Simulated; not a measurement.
# The complex Se_F-Ge_Y in YF3 (Pnma) at charge +1, part 2 of 3

How does the lattice of YF3 (Pnma) respond to Se_F-Ge_Y at charge +1, and which states lie at the filling edge? The model is a cell of 64 host atoms with 1 F and 1 Y taken out and 1 Se and 1 Ge put in.

Plane-wave PAW DFT, PBEsol; relaxation and single points of a defect supercell at fixed charge in a uniform background.

So far. Step 2 (Relaxation, PBEsol): Among the atoms that came to bonding distance: F19–Ge37 1.89 Å (from 2.50).

### Step 3. Single point on the relaxed structure

Level of this step: plane-wave PAW DFT, PBEsol; single point of a charged defect supercell on the structure relaxed with PBEsol.

Defect states can disperse in a cell of this size, so the energy is taken again at a 2×2×2 shifted mesh, on the relaxed structure. This run also reports how far each state near the gap is spread, and the spin density at the nuclei.

The sampling is now a 2×2×2 shifted mesh.

qp1_M1.point/input.yaml

```yaml
crystal:
  checkpoint: "../qp1_M1.relax.run"
  host: checkpoint
total_charge: 1
basis:
  ecutwfc: 420
  xc_grid: 2
hamiltonian:
  xc: pbesol
kpoints:
  mp_grid: { grid: [2, 2, 2], shift: [0.5, 0.5, 0.5] }
magnetization:
  spin_polarized: true
  initial_magnetization: 1
  spin_locking: { lock_magnetization: hard }
scf:
  occupations: { method: fermi_dirac, width: 0.01 }
  max_iter: 80
output:
  forces: true
  eigenvalues: true
  charged_corrections:
    epsilon: [2.82, 2.74, 2.68]
    static_epsilon: [10.04, 9.91, 15.72]
    defect_position: [0.402248, 0.347752, 0.66232]
  eigenstates: { localisation: true }
  populations: true
  efg: {}
checkpoint:
  read: "../qp1_M1.relax.run"
  write: "../qp1_M1.point.run"
  compress: false
  write_wavefunctions: false
  write_every: 100000
```

Launch:

```sh
> dft run input.yaml --threads 4 --pin off --max-ram 6594MiB --backend cpu --events-out ev --progress --plain --runs-dir out
```

Numbers of over 12 decimals in the logs are rounded to 6 here.

Output:

```text
[...]
crystal.checkpoint: the structure is that of <dir>, a `relax` run, at its step 16: its result, under pbesol at a charge of 1 e; 64 atoms read, 0 with a starting moment; crystal.structure_sha256 for this input is
Y: output.efg is read without spin–orbit coupling, which moves field gradients at and beside such atoms by some per cent and up to a factor of two; PAW files take it under magnetization.noncollinear and magnetization.spin_orbit
[...]
Crystal: 64 atoms, lattice volume = 756.720 Å³
Basis set: ecut = 420 eV, 14795 PW (Γ), exchange–correlation on 128×128×120 points (8 copies of the dense FFT grid, shifted against one another)
Bands: 326, of which v1, the nominal top of the filled ones, is band 262 counted from 1 (261 counted from 0)
Symmetry: 1 space group operations
[...]
k-points: 4 of 8 (time reversal used)
[...]
Starting moments: Σ|m| = 1 μB on 64 of 64 sites; this step starts from the density that it was given
[...]
iter 1 solved again at ethr=9.22e-8 eV; its pass at ethr=3.10e-3 eV (dr2=4.82e-4 eV) is discarded
[...]
SCF iter   6: F=-104353.551182 eV  HF=-104353.551182 eV  |F-HF|=1.02e-9  |Δ(HF+E_count)|=   3.19e-8  Δρ=8.37e-7 (↑7.67e-7 ↓8.37e-7)  dr2=1.39e-8  dr2_m=4.14e-10  M=1.000 μB ∫|m|=1.117 μB  ethr=1.91e-11  ⟨swp⟩=4.5  Hψ=6950  notcnv=0
SCF 1 converged in 6 iterations: F = -104353.551182 eV  dr2 = 1.39e-8
[...]
SCF converged after 6 iterations
Stability checked in part: among states of this total moment the steps that led to this state did not find it unstable. No probe was made; neither looks for a lower state of another moment (fixed_total_moment; see scf.lower_state_search)
Magnetization: 1.0000 μB (262.0000 up, 261.0000 down)
Absolute magnetization: 1.0877 μB (∫|ρ↑−ρ↓|, with the PAW one-centre terms)
[...]
Per-site moments (μB) at R_I (Å): [(-0.0014198, 0.918609), (0.000122264, 0.897994), (2.1010333716188334e-5, 0.924571), [... 61 left out ...]
Free energy (F): -104353.551182 eV
[...]
Internal energy: -104353.551182 eV  (E = F + TS)
E sigma→0 (E₀):  -104353.551182 eV
Fermi energy:    8.755465 (↑ 9.390894, ↓ 8.656033) eV
[...]
--- Forces (eV/Å), atoms counted from 1 ---
  atom   1  Y     -0.01473879    -0.00080834     0.00563553
  atom   2  Y      0.00043739     0.00078519     0.00732143
  [... 8 atoms left out ...]
  atom  11  F      0.01339482     0.00190151    -0.00982432
  [... 25 atoms left out ...]
  atom  37  Ge     0.00058955     0.00090685    -0.01385020
  [... 3 atoms left out ...]
  atom  41  F     -0.00786969    -0.01134696     0.00087207
  [... 1 atom left out ...]
  atom  43  F      0.00643430    -0.00229408     0.00787796
  [... 3 atoms left out ...]
  atom  47  F     -0.01095879     0.01656238     0.00457253
  [... 3 atoms left out ...]
  atom  51  Se    -0.00735240    -0.00017321    -0.01304506
  [... 4 atoms left out ...]
  atom  56  F     -0.00585777    -0.00015998     0.00139166
  [... 1 atom left out ...]
  atom  58  F     -0.00852659     0.01114694     0.00041610
  [... 1 atom left out ...]
  atom  60  F      0.00729237     0.00312653     0.00802442
  [... 2 atoms left out ...]
  atom  63  F     -0.00926140    -0.01606592     0.00501356
  [... 1 atom left out ...]
  max |Σ_I F_I| component: 2.16e-5 eV/Å
--- PAW observables at the nuclei: V_zz in 10²¹ V/m², potentials from the cell's mean, atoms counted from 1 ---
  [... 20 lines on atoms farther from the defect left out ...]
  atom  11  F  V_zz =    -5.503076   η = 0.4987   by run symmetry: allowed
            electrostatic potential = -740.068677 V   contact ρ = 3109.089161 e/Å³   contact ρ_s (e/Å³): all electrons +0.039142, valence +0.055359
  [... 50 lines on atoms farther from the defect left out ...]
  atom  37  Ge V_zz =   -10.616176   η = 0.2250   by run symmetry: allowed
[...]
atom  41  F  V_zz =    -3.416458   η = 0.6008   by run symmetry: allowed
[...]
atom  43  F  V_zz =   +15.141648   η = 0.3522   by run symmetry: allowed
[...]
atom  47  F  V_zz =   +10.015799   η = 0.9387   by run symmetry: allowed
[...]
atom  51  Se V_zz =   -57.894800   η = 0.1229   by run symmetry: allowed
[...]
atom  56  F  V_zz =    +5.500268   η = 0.4315   by run symmetry: allowed
[...]
atom  58  F  V_zz =    -3.414845   η = 0.6008   by run symmetry: allowed
[...]
atom  60  F  V_zz =   +15.140150   η = 0.3521   by run symmetry: allowed
[...]
atom  63  F  V_zz =   +10.014503   η = 0.9392   by run symmetry: allowed
[...]
F Makov-Payne    = n/a  (the rows are of the electrons' constant alone; dft place-levels tells what screens the charge)
[...]
--- Band table (eV; the first three rows and the last of 8) ---
[...]
[... further k-points left out ...]
--- Löwdin populations: 64 sites ---
  site symbol       q [e]    m [muB]
     0      Y      9.7061    -0.0010
     1      Y      9.6205     0.0003
  [... 8 atoms left out ...]
    10      F      7.4135     0.0073
  [... 25 atoms left out ...]
    36     Ge     12.5388    -0.0121
  [... 3 atoms left out ...]
    40      F      7.4280     0.0702
  [... 1 atom left out ...]
    42      F      7.3961    -0.0012
  [... 3 atoms left out ...]
    46      F      7.4112     0.0055
  [... 3 atoms left out ...]
    50     Se     15.7911     0.8034
  [... 4 atoms left out ...]
    55      F      7.4497    -0.0000
  [... 1 atom left out ...]
    57      F      7.4280     0.0703
  [... 1 atom left out ...]
    59      F      7.3962    -0.0012
  [... 2 atoms left out ...]
    62      F      7.4111     0.0054
  [... 1 atom left out ...]
  spilling = 0.002763 (of n_electrons = 523.000000)
```

Elapsed: 2 min, on 4 threads of Arm Neoverse V2, shared host; peak memory 4.9 GiB.

In the SCF lines HF is the Harris–Foulkes energy and dr2 the Hartree energy of the density residual, in eV; the loop may stop once dr2 is under the threshold and the program's other checks hold. Hψ counts applications of the Hamiltonian.

Under PBEsol at a 2×2×2 shifted mesh the largest force component on this structure is 0.04 eV/Å.

From eigenstates.tsv, first k-point; energies on the run's zero. The participation number counts the atoms that a state is spread over, of 64; bands count from 0.

```
spin  band  energy (eV)  occupation  participation  largest share on  share
down   255        5.669        1.00           18.1               F24   0.11
down   256        5.712        1.00           12.2               F56   0.23
down   257        5.750        1.00           13.2               F22   0.19
down   258        5.776        1.00           15.2               F21   0.15
down   259        6.109        1.00            9.9              Se51   0.24
down   260        8.019        1.00            2.4              Se51   0.64
down   261        9.293        0.00            2.4              Se51   0.64
down   262       10.677        0.00            6.5              Ge37   0.28
down   263       13.642        0.00           14.6                Y5   0.22
down   264       13.681        0.00           24.9               Y38   0.11
down   265       13.726        0.00           21.7               Y34   0.14
  up   256        5.704        1.00           15.1               F56   0.16
  up   257        5.738        1.00           12.3               F56   0.18
  up   258        5.762        1.00           16.8               F21   0.14
  up   259        5.984        1.00           11.1              Se51   0.23
  up   260        7.770        1.00            2.4              Se51   0.64
  up   261        8.216        1.00            2.5              Se51   0.61
  up   262       10.565        0.00            6.4              Ge37   0.29
  up   263       13.627        0.00           13.2                Y5   0.24
  up   264       13.673        0.00           27.2               Y38   0.08
  up   265       13.715        0.00           24.7               Y34   0.11
  up   266       13.790        0.00           18.2               Y33   0.17
```

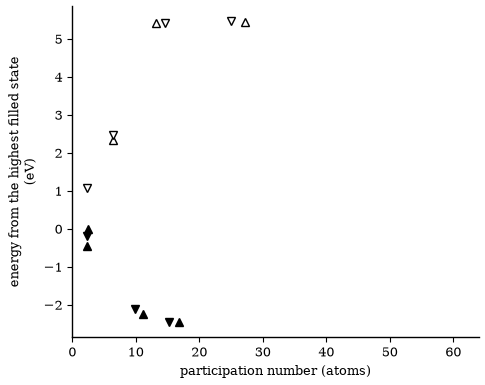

States next to the filling edge at the first k-point: energy against spread. Filled marks are occupied, open marks empty; triangles up and down are the spins.

Under PBEsol at the first k-point of a 2×2×2 shifted mesh, the highest filled state is spin up, spread over 2 of 64 atoms, and the lowest empty one, 1.08 eV above it, is spin down, spread over 2 of 64 atoms.

Valence electrons by atom (Löwdin), nearest atoms first, with the excess over far atoms of the same element, which can also hold differences between inequivalent host sites (the log counts sites from 0):

```
atom  distance from the centre (Å)  electrons  excess
Se51                          0.64     15.791       -
Ge37                          1.65     12.539       -
 F63                          2.36      7.411  -0.007
 F47                          2.36      7.411  -0.007
 F41                          2.39      7.428   0.010
 F58                          2.39      7.428   0.010
 F43                          2.96      7.396  -0.022
 F60                          2.96      7.396  -0.022
```

The largest moments in the atoms' spheres: Se51 0.41, F58 0.07, F41 0.07, F31 0.01, F15 0.01, F11 0.01 μB.

Isotropic hyperfine couplings from the contact spin densities (Fermi contact term with core polarisation, no dipolar part), the largest:

```
atom  isotope  distance from the centre (Å)  contact spin density (e/Å³)  A (MHz)
 F58      19F                          2.39                        0.551    343.4
 F41      19F                          2.39                        0.551    343.3
 F31      19F                          3.48                       0.0566     35.3
 F15      19F                          3.48                       0.0564     35.1
Ge37     73Ge                          1.65                        -1.39     32.3
 F45      19F                          3.33                       0.0476     29.7
 F61      19F                          3.32                       0.0475     29.6
 F47      19F                          2.36                       0.0418     26.1
 F63      19F                          2.36                       0.0418     26.1
 F11      19F                          3.17                       0.0391     24.4
```

(Continued in part 3 of 3.)

[Logs are printed without paths, hosts, clocks, repeated set-up lines and the standing remarks that a program may print on its own settings, such as how far it seeks lower states.]

[Hosts, paths, dates, database ids (printed as entryN), source tags and the programs' standing remarks are cut or masked in the printed files.]

[A defect's name tells the site on which it was built; relaxed atoms can leave that site.]

[For some hosts the program warned that the k-mesh of the response run may be too coarse for force constants and the static dielectric constant; such warnings are not shown here.]
